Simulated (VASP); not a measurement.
**LaFeAsO with optB86b-vdW + U: from relaxation to properties**

How well does optB86b-vdW + U reproduce what experiment finds for LaFeAsO? The cell is relaxed first, and properties follow on it. The steps: relaxing cell and atoms (optB86b-vdW + U), second relaxation, single point with fields (optB86b-vdW + U), bands along the symmetry lines (optB86b-vdW + U), total and projected DOS (optB86b-vdW + U), volume scan with optB86b-vdW + U, fit for optB86b-vdW + U, independent-particle dielectric function (optB86b-vdW + U) and ionic relaxation at fixed cell (optB86b-vdW + U), changed input. The start is a cell from a database of measured crystal structures.

Method: optB86b-vdW, DFT+U (Fe d 5 eV), spin-polarised from a ferromagnetic start; plane waves and PAW (La, Fe, As, O), in VASP 6.6.1.

Experimental background.

For LaOFeAs, tetragonal ZrCuSiAs-type (undoped polycrystalline, 175 K), “Magnetic Order versus superconductivity in the Iron-based layered La(O1-xFx)FeAs systems” (2008, arxiv:0804.0795) gives, by neutron powder diffraction, Rietveld: lattice constant a (a, tetragonal phase) 4.03007 ± 9e-05 Å; lattice constant c (c, tetragonal phase) 8.7368 ± 0.0002 Å.

### 1. Starting point

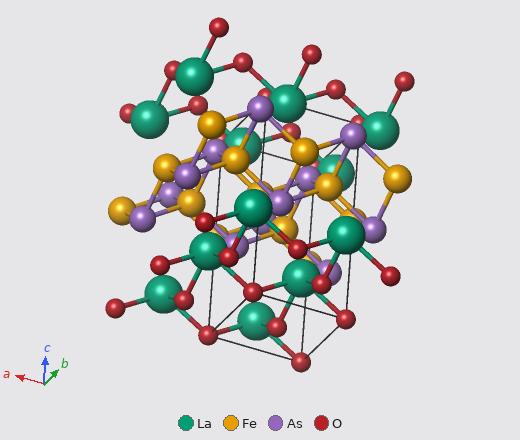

The starting structure, seen from a free direction (lanthanum teal, iron orange, arsenic purple, oxygen red). 2×2×1 cells are drawn. Some periodic images of atoms are drawn too.

### 2. Relaxing cell and atoms (optB86b-vdW + U)

The start need not lie at this functional's minimum. ISIF = 3 frees volume, shape and positions, and EDIFFG sets the threshold on forces and stress at which the search stops. optB86b-vdW pairs nonlocal correlation with a less repulsive exchange of B86b form. LUSE_VDW switches on a nonlocal correlation term for dispersion. A Hubbard U penalises fractional filling of the localised shell, which semilocal functionals favour.

Contents of INCAR:

```
SYSTEM = LaFeAsO
PREC = Accurate
ENCUT = 520
EDIFF = 1E-06
NELM = 150
ISMEAR = 0
SIGMA = 0.05
LREAL = .FALSE.
ALGO = Normal
GGA = MK
AGGAC = 0
LUSE_VDW = .TRUE.
PARAM1 = 0.1234
PARAM2 = 1
LASPH = .TRUE.
NBANDS = 46
ISPIN = 2
MAGMOM = 0 0 3 3 0 0 0 0
LDAU = .TRUE.
LDAUTYPE = 2
LDAUL = -1 2 -1 -1
LDAUU = 0 5 0 0
LDAUJ = 0 0 0 0
LDAUPRINT = 1
LMAXMIX = 6
AMIX = 0.2
BMIX = 1E-04
AMIX_MAG = 0.8
BMIX_MAG = 1E-04
LORBIT = 11
LWAVE = .FALSE.
LCHARG = .FALSE.
KPAR = 4
IBRION = 2
NSW = 60
ISIF = 3
EDIFFG = -0.01
```

Contents of POSCAR:

```
LaFeAsO
1.0
    4.0353300000      0.0000000000      0.0000000000
    0.0000000000      4.0353300000      0.0000000000
    0.0000000000      0.0000000000      8.7409000000
La Fe As O
2 2 2 2
Direct
    0.5000000000      0.0000000000      0.1415400000
    0.0000000000      0.5000000000      0.8584600000
    0.0000000000      0.0000000000      0.5000000000
    0.5000000000      0.5000000000      0.5000000000
    0.5000000000      0.0000000000      0.6512000000
    0.0000000000      0.5000000000      0.3488000000
    0.0000000000      0.0000000000      0.0000000000
    0.5000000000      0.5000000000      0.0000000000
```

Contents of KPOINTS:

```
Automatic mesh
0
Gamma
6 6 3
0 0 0
```

PAW data sets: La, Fe, As and O (PBE family, release 64).

Command:

```console
$ mpirun -np 4 vasp_std
```

Log:

```text
[banner, memory and clock lines left out]
running    4 mpi-ranks, on    1 nodes
 distrk:  each k-point on    1 cores,    4 groups
 distr:  one band on    1 cores,    1 groups

 POSCAR found type information on POSCAR LaFeAsO
 POSCAR found :  4 types and       8 ions
|                                                                             |
|               ----> ADVICE to this user running VASP <----                  |
|                                                                             |
|     You have switched on vdW-DFT.                                           |
|     This routine was written and supplied by Jiri Klimes. We recommend      |
|     that you carefully read and cite the following publications:            |
|       J. Klimes, D.R. Bowler, A. Michelides                                 |
|          J. Phys.: Cond Matt. 22 022201 (2010)                              |
|       J. Klimes, D.R. Bowler, A. Michelides                                 |
|          Phys. Rev. B. 83, 195131 (2011)                                    |
|     and references therein.                                                 |
|                                                                             |

|                                                                             |
|               ----> ADVICE to this user running VASP <----                  |
|                                                                             |
|     You enforced a specific xc type in the INCAR file but a different       |
|     [... a line on the potential file left out ...]
|     I HOPE YOU KNOW WHAT YOU ARE DOING!                                     |
|                                                                             |

 LDA part: xc-table for (Slater+PW92), standard interpolation
 POSCAR, INCAR and KPOINTS ok, starting setup
 FFT: planning ... GRIDC
 FFT: planning ... GRID_SOFT
 FFT: planning ... GRID
 WAVECAR not read
 entering main loop
       N       E                     dE             d eps       ncg     rms          rms(c)
DAV:   1     0.659325857109E+03    0.65933E+03   -0.22106E+04  3728   0.183E+03
DAV:   2     0.138087371699E+03   -0.52124E+03   -0.46728E+03  4072   0.355E+02
DAV:   3    -0.214812781744E+02   -0.15957E+03   -0.14861E+03  4890   0.192E+02
DAV:   4    -0.452513978326E+02   -0.23770E+02   -0.22763E+02  6540   0.768E+01
DAV:   5    -0.471325601125E+02   -0.18812E+01   -0.18432E+01  6310   0.231E+01    0.275E+01
DAV:   6    -0.423838338484E+02    0.47487E+01   -0.13938E+02  6456   0.781E+01    0.346E+01
DAV:   7    -0.374832082492E+02    0.49006E+01   -0.75064E+01  6510   0.643E+01    0.138E+01
DAV:   8    -0.382864075346E+02   -0.80320E+00   -0.97626E+00  6546   0.173E+01    0.105E+01
DAV:   9    -0.377830169077E+02    0.50339E+00   -0.59080E+00  6308   0.235E+01    0.702E+00
DAV:  10    -0.379100462189E+02   -0.12703E+00   -0.16508E+00  6480   0.712E+00    0.609E+00
DAV:  11    -0.379969034975E+02   -0.86857E-01   -0.14915E+00  6272   0.711E+00    0.360E+00
DAV:  12    -0.380745260267E+02   -0.77623E-01   -0.33574E-01  6376   0.329E+00    0.343E+00
DAV:  13    -0.381545844550E+02   -0.80058E-01   -0.36000E-01  5970   0.486E+00    0.179E+00
DAV:  14    -0.382397007877E+02   -0.85116E-01   -0.22558E-01  6296   0.241E+00    0.122E+00
DAV:  15    -0.383097888260E+02   -0.70088E-01   -0.16776E-01  6058   0.296E+00    0.116E+00
DAV:  16    -0.383290590170E+02   -0.19270E-01   -0.10548E-01  5704   0.251E+00    0.344E-01
DAV:  17    -0.383314895776E+02   -0.24306E-02   -0.16163E-02  6264   0.106E+00    0.212E-01
DAV:  18    -0.383330768327E+02   -0.15873E-02   -0.33718E-03  6152   0.397E-01    0.134E-01
DAV:  19    -0.383333094563E+02   -0.23262E-03   -0.10513E-03  6448   0.201E-01    0.909E-02
DAV:  20    -0.383332804121E+02    0.29044E-04   -0.32031E-04  6112   0.121E-01    0.604E-02
DAV:  21    -0.383333181087E+02   -0.37697E-04   -0.32107E-04  6200   0.128E-01    0.268E-02
DAV:  22    -0.383333232870E+02   -0.51783E-05   -0.98485E-05  5992   0.698E-02    0.161E-02
DAV:  23    -0.383333153312E+02    0.79558E-05   -0.28243E-05  6176   0.341E-02    0.863E-03
DAV:  24    -0.383333163071E+02   -0.97591E-06   -0.42006E-06  4872   0.158E-02
   1 F= -.38333316E+02 E0= -.38332076E+02  d E =-.383333E+02  mag=     7.2212
 curvature:   0.00 expect dE= 0.000E+00 dE for cont linesearch  0.000E+00
 trial: gam= 0.00000 g(F)=  0.534E+00 g(S)=  0.856E+00 ort = 0.000E+00 (trialstep = 0.100E+01)
 search vector abs. value=  0.139E+01
 bond charge predicted
       N       E                     dE             d eps       ncg     rms          rms(c)
DAV:   1    -0.432101996432E+02   -0.48769E+01   -0.15027E+02  4896   0.895E+01    0.172E+01
DAV:   3    -0.395656832227E+02    0.95432E+00   -0.40550E+00  6288   0.150E+01    0.654E+00
DAV:   4    -0.388619883815E+02    0.70369E+00   -0.35598E+00  6264   0.945E+00    0.257E+00
DAV:   5    -0.387668900179E+02    0.95098E-01   -0.52642E-01  6538   0.541E+00    0.183E+00
DAV:   6    -0.387557166996E+02    0.11173E-01   -0.40529E-01  6872   0.291E+00    0.128E+00
DAV:   7    -0.387467275383E+02    0.89892E-02   -0.13027E-01  6472   0.189E+00    0.875E-01
DAV:   8    -0.387565521458E+02   -0.98246E-02   -0.88228E-02  6454   0.157E+00    0.764E-01
DAV:   9    -0.387449718276E+02    0.11580E-01   -0.54979E-02  6184   0.123E+00    0.278E-01
DAV:  10    -0.387461074263E+02   -0.11356E-02   -0.13100E-02  5954   0.610E-01    0.123E-01
DAV:  11    -0.387462483443E+02   -0.14092E-03   -0.91891E-04  6792   0.210E-01    0.914E-02
DAV:  12    -0.387464060178E+02   -0.15767E-03   -0.49542E-04  6546   0.117E-01    0.648E-02
DAV:  13    -0.387463526187E+02    0.53399E-04   -0.35075E-04  6626   0.102E-01    0.190E-02
DAV:  14    -0.387463586969E+02   -0.60782E-05   -0.11622E-04  6280   0.479E-02    0.576E-03
DAV:  15    -0.387463598317E+02   -0.11348E-05   -0.83152E-06  5804   0.179E-02    0.427E-03
DAV:  16    -0.387463597196E+02    0.11201E-06   -0.74426E-07  3496   0.796E-03
   2 F= -.38746360E+02 E0= -.38744259E+02  d E =-.413043E+00  mag=     7.6637
[... from here on, the cycles between the ionic steps are left out ...]
   3 F= -.38806618E+02 E0= -.38804006E+02  d E =-.473302E+00  mag=     7.5743
   4 F= -.39037188E+02 E0= -.39035017E+02  d E =-.230569E+00  mag=     7.5610
   5 F= -.39077738E+02 E0= -.39075829E+02  d E =-.271120E+00  mag=     7.5416
   6 F= -.39077796E+02 E0= -.39075901E+02  d E =-.271178E+00  mag=     7.5402
   7 F= -.39089523E+02 E0= -.39087715E+02  d E =-.117269E-01  mag=     7.5532
   8 F= -.39089693E+02 E0= -.39087895E+02  d E =-.118973E-01  mag=     7.5547
   9 F= -.39092305E+02 E0= -.39090606E+02  d E =-.261158E-02  mag=     7.5148
  10 F= -.39092416E+02 E0= -.39090685E+02  d E =-.272279E-02  mag=     7.5211
  11 F= -.39092913E+02 E0= -.39091178E+02  d E =-.496700E-03  mag=     7.5194
  12 F= -.39092941E+02 E0= -.39091207E+02  d E =-.525247E-03  mag=     7.5191
  13 F= -.39093094E+02 E0= -.39091388E+02  d E =-.153053E-03  mag=     7.5121
  14 F= -.39093106E+02 E0= -.39091408E+02  d E =-.164782E-03  mag=     7.5101
  15 F= -.39093095E+02 E0= -.39091414E+02  d E =-.154023E-03  mag=     7.5070
  16 F= -.39093106E+02 E0= -.39091415E+02  d E =-.165168E-03  mag=     7.5088
  17 F= -.39093154E+02 E0= -.39091459E+02  d E =-.479773E-04  mag=     7.5081
 trial-energy change:   -0.000048  1 .order   -0.000021   -0.000130    0.000089
 step:   0.8816(harm=  0.7105)  dis= 0.00184  next Energy=   -39.093165 (dE=-0.591E-04)
 bond charge predicted
       N       E                     dE             d eps       ncg     rms          rms(c)
DAV:   1    -0.390931977319E+02   -0.42797E-04   -0.14537E-03  5930   0.257E-01    0.507E-02
DAV:   2    -0.390931711638E+02    0.26568E-04   -0.11574E-04  5522   0.105E-01    0.279E-02
DAV:   3    -0.390931654046E+02    0.57593E-05   -0.29056E-05  6394   0.339E-02    0.142E-02
DAV:   4    -0.390931613472E+02    0.40574E-05   -0.75521E-06  5760   0.182E-02    0.700E-03
DAV:   5    -0.390931599823E+02    0.13649E-05   -0.46859E-06  5408   0.143E-02    0.315E-03
DAV:   6    -0.390931599658E+02    0.16503E-07   -0.57571E-07  3164   0.645E-03
  18 F= -.39093160E+02 E0= -.39091465E+02  d E =-.535774E-04  mag=     7.5090
 curvature:  -0.70 expect dE=-0.788E-05 dE for cont linesearch -0.287E-06
 trial: gam=-0.00601 g(F)=  0.754E-05 g(S)=  0.365E-05 ort =-0.100E-04 (trialstep = 0.113E+01)
 search vector abs. value=  0.113E-04
 reached required accuracy - stopping structural energy minimisation
```

It took 25 min on 4 MPI ranks of AMD EPYC 9R45, shared host; peak memory 3.1 GiB; 1.6 h of CPU time.

The logs omit lines about the potential files and the build; timing stands in the text.

(Continued in part 2 of 11.)

[Lines on the potential files, build, host, timing and source positions are cut from VASP's logs without a mark.]

[Logs are printed without paths, hosts, clocks, repeated set-up lines and the standing remarks that a program may print on its own settings, such as how far it seeks lower states.]

[Hosts, paths, dates, database ids (printed as entryN), source tags and the programs' standing remarks are cut or masked in the printed files.]

[A measured line is paired with the nearest computed mode of its activity, which favours agreement.]

[In band tables of VASP the shares of atoms and orbitals are scaled to a sum of 1 inside the atoms' spheres.]
